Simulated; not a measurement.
# A sum rule for GaP

GaP (space group F4̄3m, No. 216), with a = 5.451 Å. The run used LDA, for independent particles, on a mesh of 10 × 10 × 10 k-points with the bands interpolated in between, with Gaussian lines of 0.17 eV full width.

All transitions between bands add to the electrons' share of the dielectric constant, ε∞, each weighted by the inverse of its energy.

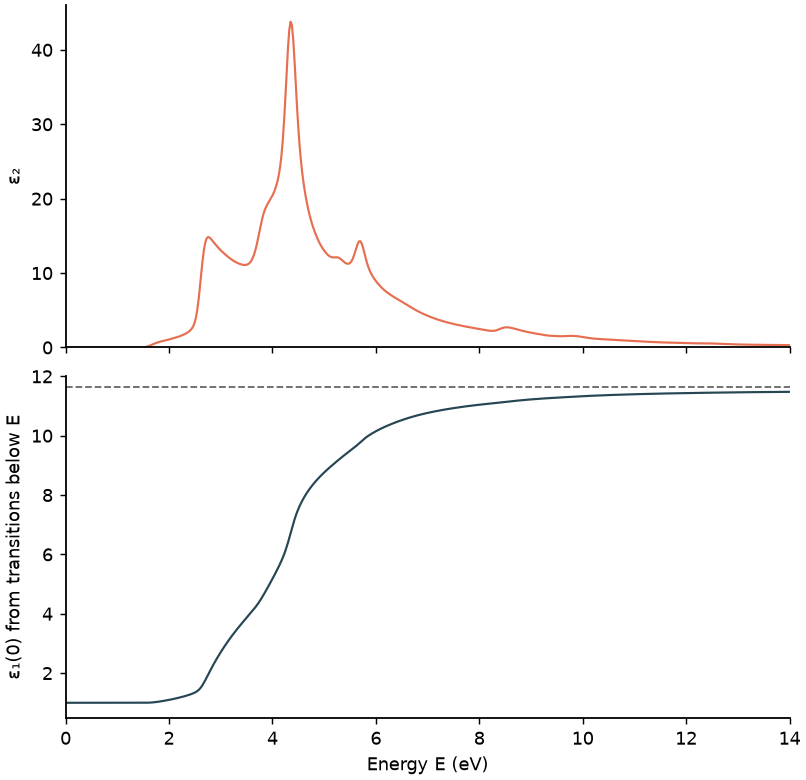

The lower curve adds up the transitions by ε₁(0) = 1 + (2/π) ∫ ε₂(E)/E dE, from zero to the energy on the axis. The dashed line marks where the run's own curve of ε₁ starts, 11.62. Half of what exceeds 1 is reached at 4.3 eV; transitions above 8 eV add 0.58. The integral ends at 11.48, so a small part comes from transitions beyond the plot. Weighted with E instead of 1/E, the same integral counts electrons: up to 14 eV it comes to 7.0 electrons for each GaP.

Without local fields ε∞ as a rule comes out larger than with them. Excitons are missing, so measured absorption is stronger near its onset. Since LDA tends to underestimate gaps, a measured ε∞ is probably lower.

Unless a measurement is named, the values are calculated.

The run (SCF, optical response and bands, LDA, GaP, 2 atoms, k-mesh 7×7×7, cutoff 420 eV, dense mesh 10×10×10) took 18 s on 2 threads of Intel Xeon at 2.80GHz (Skylake/Cascade Lake), shared host.
